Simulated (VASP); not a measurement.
# KNi2S2: cell size against the level of theory, part 2 of 7

How close do the usual functionals, with and without dispersion, come to the cell of KNi2S2? The start is a cell from a database of measured crystal structures.

VASP 6.6.1, plane waves and PAW; the level of theory is named at each step.

So far. Step 2 (Magnetic order: ferromagnetic): The run ends ferromagnetic with a largest moment of 0.97 μB, and the mesh shows no gap.

## 3. Magnetic order: antiferromagnetic within the cell

This step: LDA, DFT+U (Ni d 4 eV), spin-polarised from an antiferromagnetic start; plane waves and PAW (K_sv, Ni, S) (VASP 6.6.1).

Next, a pattern with opposite moments.

Contents of INCAR:

```
SYSTEM = KNi2S2
PREC = Accurate
ENCUT = 400
EDIFF = 1E-06
NELM = 100
ISMEAR = -1
SIGMA = 0.05
LREAL = .FALSE.
ALGO = Normal
GGA = CA
NBANDS = 29
ISPIN = 2
MAGMOM = 0 1 -1 0 0
LDAU = .TRUE.
LDAUTYPE = 2
LDAUL = -1 2 -1
LDAUU = 0 4 0
LDAUJ = 0 0 0
LDAUPRINT = 1
LASPH = .TRUE.
LMAXMIX = 4
LORBIT = 11
LWAVE = .FALSE.
LCHARG = .FALSE.
KPAR = 8
ISIF = 2
```

Contents of POSCAR:

```
KNi2S2
1.0
   -1.8955000000      1.8955000000      6.4145000000
    1.8955000000     -1.8955000000      6.4145000000
    1.8955000000      1.8955000000     -6.4145000000
K Ni S
1 2 2
Direct
    0.0000000000      0.0000000000      0.0000000000
    0.7500000000      0.2500000000      0.5000000000
    0.2500000000      0.7500000000      0.5000000000
    0.3600000000      0.3600000000      0.0000000000
    0.6400000000      0.6400000000      0.0000000000
```

Contents of KPOINTS:

```
Automatic mesh
0
Gamma
8 8 8
0 0 0
```

The projector-augmented-wave data sets are K_sv, Ni and S (PBE family, release 64).

Command:

```bash
$ mpirun -np 8 vasp_std
```

Output:

```text
[banner, memory and clock lines left out]
running    8 mpi-ranks, on    1 nodes
 distrk:  each k-point on    1 cores,    8 groups
 distr:  one band on    1 cores,    1 groups

 POSCAR found type information on POSCAR K NiS
 POSCAR found :  3 types and       5 ions
 [... a notice as in an earlier step ...]

 [... a notice as in an earlier step ...]

 LDA part: xc-table for (Slater(with rela. corr.)+CA(PZ))
 , standard interpolation
 POSCAR, INCAR and KPOINTS ok, starting setup
 FFT: planning ... GRIDC
 FFT: planning ... GRID_SOFT
 FFT: planning ... GRID
 WAVECAR not read
 entering main loop
       N       E                     dE             d eps       ncg     rms          rms(c)
DAV:   1     0.282832581944E+03    0.28283E+03   -0.15747E+04  6844   0.123E+03
DAV:   2     0.414288689008E+01   -0.27869E+03   -0.26778E+03  7032   0.312E+02
DAV:   3    -0.220864847527E+02   -0.26229E+02   -0.25777E+02  8345   0.109E+02
DAV:   4    -0.230106628916E+02   -0.92418E+00   -0.91877E+00 10702   0.193E+01
DAV:   5    -0.230379906006E+02   -0.27328E-01   -0.27315E-01  9958   0.264E+00    0.149E+01
DAV:   6    -0.242824886012E+02   -0.12445E+01   -0.23633E+01  8168   0.749E+01    0.181E+01
DAV:   7    -0.216969210977E+02    0.25856E+01   -0.93943E+00  8419   0.583E+01    0.531E+00
DAV:   8    -0.218410666182E+02   -0.14415E+00   -0.16544E+00 10173   0.109E+01    0.395E+00
DAV:   9    -0.218590039010E+02   -0.17937E-01   -0.28118E-01 10485   0.584E+00    0.257E+00
DAV:  10    -0.218539652280E+02    0.50387E-02   -0.13159E-01 10976   0.544E+00    0.141E+00
DAV:  11    -0.218684967335E+02   -0.14532E-01   -0.14010E-01 10853   0.477E+00    0.391E-01
DAV:  12    -0.218743446402E+02   -0.58479E-02   -0.37799E-02  8203   0.134E+00    0.350E-01
DAV:  13    -0.218749082976E+02   -0.56366E-03   -0.22335E-03 10620   0.756E-01    0.223E-01
DAV:  14    -0.218755189815E+02   -0.61068E-03   -0.22851E-03 10700   0.559E-01    0.108E-01
DAV:  15    -0.218757835337E+02   -0.26455E-03   -0.17501E-03 10676   0.319E-01    0.603E-02
DAV:  16    -0.218758110589E+02   -0.27525E-04   -0.19785E-04 10203   0.148E-01    0.298E-02
DAV:  17    -0.218758084010E+02    0.26579E-05   -0.46615E-05 10874   0.765E-02    0.987E-03
DAV:  18    -0.218758089136E+02   -0.51260E-06   -0.69010E-06  7842   0.250E-02
   1 F= -.21875809E+02 E0= -.21864099E+02  d E =-.234205E-01  mag=     0.0000
```

Wall time 73 s (8 MPI ranks of Intel Xeon Platinum 8488C (Sapphire Rapids), shared host); peak memory 3 GiB; 9.4 min of CPU time.

Parts of OUTCAR (step 3):

```text
The static configuration has the point symmetry D_4h.

 Found     59 irreducible k-points:

   k-points           NKPTS =     59   k-points in BZ     NKDIM =     59   number of bands    NBANDS=     29

   NELECT =      41.0000    total number of electrons

atom =   2  type =  2  l = 2

 onsite density matrix

spin component  1

  0.9238  0.0000  0.0000  0.0000  0.0000
  0.0000  0.9569 -0.0000  0.0000 -0.0000
  0.0000 -0.0000  0.9434 -0.0000 -0.0000
  0.0000  0.0000 -0.0000  0.9569 -0.0000
  0.0000 -0.0000 -0.0000 -0.0000  0.9107

spin component  2

  0.9395 -0.0000  0.0000 -0.0000 -0.0000
 -0.0000  0.5174  0.0000  0.0000  0.0000
  0.0000  0.0000  0.9272  0.0000  0.0000
 -0.0000  0.0000  0.0000  0.5174 -0.0000
 -0.0000  0.0000  0.0000 -0.0000  0.9296

 occupancies and eigenvectors

  o =  0.5174  v =  0.0000  0.0000  0.0000  0.0000  0.0000  0.0000  0.0270 -0.0000 -0.9996 -0.0000      0.0000  0.0000  0.0000  0.0000  0.0000  0.0000  0.0000  0.0000  0.0000  0.0000
  o =  0.5174  v =  0.0000  0.0000  0.0000  0.0000  0.0000  0.0000 -0.9996 -0.0000 -0.0270  0.0000      0.0000  0.0000  0.0000  0.0000  0.0000  0.0000  0.0000  0.0000  0.0000  0.0000
  o =  0.9107  v =  0.0000 -0.0000 -0.0000  0.0000 -1.0000  0.0000  0.0000  0.0000  0.0000  0.0000      0.0000  0.0000  0.0000  0.0000  0.0000  0.0000  0.0000  0.0000  0.0000  0.0000
  o =  0.9238  v =  1.0000  0.0000  0.0000  0.0000  0.0000  0.0000  0.0000  0.0000  0.0000  0.0000      0.0000  0.0000  0.0000  0.0000  0.0000  0.0000  0.0000  0.0000  0.0000  0.0000
  o =  0.9272  v =  0.0000  0.0000  0.0000  0.0000  0.0000  0.0000  0.0000 -1.0000  0.0000  0.0000      0.0000  0.0000  0.0000  0.0000  0.0000  0.0000  0.0000  0.0000  0.0000  0.0000
  o =  0.9296  v =  0.0000  0.0000  0.0000  0.0000  0.0000  0.0000 -0.0000 -0.0000  0.0000 -1.0000      0.0000  0.0000  0.0000  0.0000  0.0000  0.0000  0.0000  0.0000  0.0000  0.0000
  o =  0.9395  v =  0.0000  0.0000  0.0000  0.0000  0.0000  1.0000  0.0000  0.0000  0.0000  0.0000      0.0000  0.0000  0.0000  0.0000  0.0000  0.0000  0.0000  0.0000  0.0000  0.0000
  o =  0.9434  v =  0.0000 -0.0000  1.0000 -0.0000 -0.0000  0.0000  0.0000  0.0000  0.0000  0.0000      0.0000  0.0000  0.0000  0.0000  0.0000  0.0000  0.0000  0.0000  0.0000  0.0000
  o =  0.9569  v =  0.0000  0.9991  0.0000  0.0432 -0.0000  0.0000  0.0000  0.0000  0.0000  0.0000      0.0000  0.0000  0.0000  0.0000  0.0000  0.0000  0.0000  0.0000  0.0000  0.0000
  o =  0.9569  v =  0.0000 -0.0432  0.0000  0.9991  0.0000  0.0000  0.0000  0.0000  0.0000  0.0000      0.0000  0.0000  0.0000  0.0000  0.0000  0.0000  0.0000  0.0000  0.0000  0.0000

atom =   3  type =  2  l = 2

 onsite density matrix

spin component  1

  0.9395 -0.0000  0.0000  0.0000 -0.0000
 -0.0000  0.5174  0.0000  0.0000  0.0000
  0.0000  0.0000  0.9272  0.0000  0.0000
  0.0000  0.0000  0.0000  0.5174 -0.0000
 -0.0000  0.0000  0.0000 -0.0000  0.9296

spin component  2

  0.9238  0.0000  0.0000 -0.0000  0.0000
  0.0000  0.9569 -0.0000  0.0000  0.0000
  0.0000 -0.0000  0.9434 -0.0000 -0.0000
 -0.0000  0.0000 -0.0000  0.9569 -0.0000
  0.0000  0.0000 -0.0000 -0.0000  0.9107

 occupancies and eigenvectors

  o =  0.5174  v =  0.0000  0.0553  0.0000  0.9985  0.0000  0.0000  0.0000  0.0000  0.0000  0.0000      0.0000  0.0000  0.0000  0.0000  0.0000  0.0000  0.0000  0.0000  0.0000  0.0000
  o =  0.5174  v =  0.0000 -0.9985 -0.0000  0.0553 -0.0000  0.0000  0.0000  0.0000  0.0000  0.0000      0.0000  0.0000  0.0000  0.0000  0.0000  0.0000  0.0000  0.0000  0.0000  0.0000
  o =  0.9107  v =  0.0000  0.0000  0.0000  0.0000  0.0000  0.0000 -0.0000  0.0000 -0.0000 -1.0000      0.0000  0.0000  0.0000  0.0000  0.0000  0.0000  0.0000  0.0000  0.0000  0.0000
  o =  0.9238  v =  0.0000  0.0000  0.0000  0.0000  0.0000  1.0000  0.0000  0.0000  0.0000  0.0000      0.0000  0.0000  0.0000  0.0000  0.0000  0.0000  0.0000  0.0000  0.0000  0.0000
  o =  0.9272  v =  0.0000 -0.0000  1.0000 -0.0000  0.0000  0.0000  0.0000  0.0000  0.0000  0.0000      0.0000  0.0000  0.0000  0.0000  0.0000  0.0000  0.0000  0.0000  0.0000  0.0000
  o =  0.9296  v =  0.0000 -0.0000 -0.0000 -0.0000  1.0000  0.0000  0.0000  0.0000  0.0000  0.0000      0.0000  0.0000  0.0000  0.0000  0.0000  0.0000  0.0000  0.0000  0.0000  0.0000
  o =  0.9395  v =  1.0000  0.0000  0.0000  0.0000  0.0000  0.0000  0.0000  0.0000  0.0000  0.0000      0.0000  0.0000  0.0000  0.0000  0.0000  0.0000  0.0000  0.0000  0.0000  0.0000
  o =  0.9434  v =  0.0000  0.0000  0.0000  0.0000  0.0000  0.0000  0.0000 -1.0000  0.0000 -0.0000      0.0000  0.0000  0.0000  0.0000  0.0000  0.0000  0.0000  0.0000  0.0000  0.0000
  o =  0.9569  v =  0.0000  0.0000  0.0000  0.0000  0.0000  0.0000  0.9965  0.0000  0.0831 -0.0000      0.0000  0.0000  0.0000  0.0000  0.0000  0.0000  0.0000  0.0000  0.0000  0.0000
  o =  0.9569  v =  0.0000  0.0000  0.0000  0.0000  0.0000  0.0000 -0.0831  0.0000  0.9965 -0.0000      0.0000  0.0000  0.0000  0.0000  0.0000  0.0000  0.0000  0.0000  0.0000  0.0000

 E-fermi :   4.2886

 spin component 1
 k-point     1 :       0.0000    0.0000    0.0000
  band No.  band energies     occupation
    ...
     15       2.0180      1.00000
     16       2.6274      1.00000
     17       3.0575      1.00000
     18       3.0575      1.00000
     19       3.1481      1.00000
     20       4.5358      0.00708
     21       5.2566      0.00000
     22       5.2566      0.00000
     23       6.3088      0.00000
     24       7.9232      0.00000
    ...

 k-point     2 :       0.1250    0.0000    0.0000
  band No.  band energies     occupation
    ...
     15       2.0756      1.00000
     16       2.4722      1.00000
     17       2.8038      1.00000
     18       2.8379      1.00000
     19       3.3720      1.00000
     20       4.4186      0.06911
     21       4.9316      0.00000
     22       5.2172      0.00000
     23       6.8383      0.00000
     24       8.3415      0.00000
    ...

 k-point     3 :       0.2500    0.0000    0.0000
  band No.  band energies     occupation
    ...
     16       2.1548      1.00000
     17       2.5668      1.00000
     18       2.6340      1.00000
     19       3.6430      1.00000
     20       4.0858      0.98298
     21       4.6678      0.00051
     22       5.1281      0.00000
     23       7.6140      0.00000
     24       8.6631      0.00000
     25       8.9961      0.00000
    ...

 k-point     4 :       0.3750   -0.0000    0.0000
  band No.  band energies     occupation
    ...
     16       2.0707      1.00000
     17       2.2893      1.00000
     18       2.6001      1.00000
     19       3.8387      0.99988
     20       3.8680      0.99978
     21       4.5044      0.01318
     22       5.0534      0.00000
     23       8.0026      0.00000
     24       8.4826      0.00000
     25       8.8992      0.00000
    ...

  Total       -5.8017513     -5.8017513     -4.7962875      0.0000000     -0.0000000      0.0000000
  in kB     -100.8322157   -100.8322157    -83.3576403      0.0000000     -0.0000000      0.0000000
  external PRESSURE =     -95.0073572 kB  Pullay stress =       0.0000000 kB

 POSITION                                       TOTAL-FORCE (eV/Angst)
 -----------------------------------------------------------------------------------
      0.00000      0.00000      0.00000        -0.000000     -0.000000     -0.000000
      0.00000      1.89550      3.20725        -0.000000     -0.000000     -0.000000
      1.89550      0.00000      3.20725        -0.000000     -0.000000     -0.000000
      0.00000      0.00000      4.61844         0.000000      0.000000     -1.600193
      0.00000      0.00000      8.21056        -0.000000     -0.000000      1.600193
 -----------------------------------------------------------------------------------
    total drift:                                0.000000     -0.000000      0.000000

  FREE ENERGIE OF THE ION-ELECTRON SYSTEM (eV)
  ---------------------------------------------------
  free  energy   TOTEN  =       -21.8758089136 eV

  energy  without entropy=      -21.8523884571  energy(sigma->0) =      -21.86409869

 total charge
# of ion       s       p       d       tot
------------------------------------------
    1        1.956   5.514   0.041   7.511
    2        0.375   0.414   8.493   9.283
    3        0.375   0.414   8.493   9.283
    4        1.317   2.314   0.000   3.630
    5        1.317   2.314   0.000   3.630
--------------------------------------------------
tot          5.340  10.970  17.027  33.337

 magnetization (x)
# of ion       s       p       d       tot
------------------------------------------
    1        0.000   0.000   0.000   0.000
    2        0.005   0.009   0.861   0.874
    3       -0.005  -0.009  -0.861  -0.874
    4        0.000   0.000   0.000   0.000
    5        0.000   0.000   0.000   0.000
--------------------------------------------------
tot          0.000   0.000   0.000   0.000

[... 7 parts as in an earlier step ...]

[... 4 further parts left out ...]
```

At this level the cell is under a tension of 9.5 GPa, so at these settings it is away from equilibrium.

Numbers from this step:

* SCF cycles: 18
* bands: 29
* free energy (TOTEN): -21.88 eV
* energy at zero smearing: -21.86 eV
* Fermi energy: 4.289 eV
* pressure: -9.501 GPa

Spin moment in the PAW sphere by atom:

| atom | spin moment in the PAW sphere (μB) |
| --- | --- |
| K1 | 0.000 |
| Ni2 | 0.874 |
| Ni3 | -0.874 |
| S4 | 0.000 |
| S5 | 0.000 |

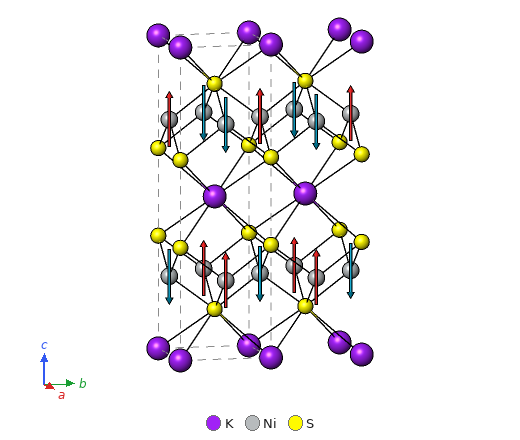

Spin moment in the PAW sphere as arrows, the longest 0.874 μB. Up and down stand for the sign. Arrows give size and sign along the axis of quantisation, drawn up and down the page. The two directions have two colours. 1×2×1 conventional cells are drawn. Some periodic images of atoms are drawn too.

Force by atom:

| atom | x (eV/Å) | y (eV/Å) | z (eV/Å) | size |
| --- | --- | --- | --- | --- |
| K1 | 0.00 | 0.00 | 0.00 | 0.00 |
| Ni2 | 0.00 | 0.00 | 0.00 | 0.00 |
| Ni3 | 0.00 | 0.00 | 0.00 | 0.00 |
| S4 | 0.00 | 0.00 | -1.60 | 1.60 |
| S5 | 0.00 | 0.00 | 1.60 | 1.60 |

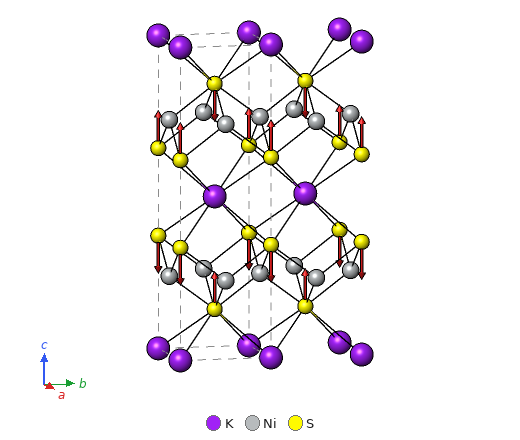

Force as arrows, the longest 1.60 eV/Å. 1×2×1 conventional cells are drawn. Some periodic images of atoms are drawn too.

The energy lies +33.8 meV an atom from the first pattern. The run ends antiferromagnetic with a largest moment of 0.87 μB, and the mesh shows no gap.

[end of part 2 of 7]

[Lines on the potential files, build, host, timing and source positions are cut from VASP's logs without a mark.]

[Logs are printed without paths, hosts, clocks, repeated set-up lines and the standing remarks that a program may print on its own settings, such as how far it seeks lower states.]

[Hosts, paths, dates, database ids (printed as entryN), source tags and the programs' standing remarks are cut or masked in the printed files.]

[A measured line is paired with the nearest computed mode of its activity, which favours agreement.]

[In band tables of VASP the shares of atoms and orbitals are scaled to a sum of 1 inside the atoms' spheres.]
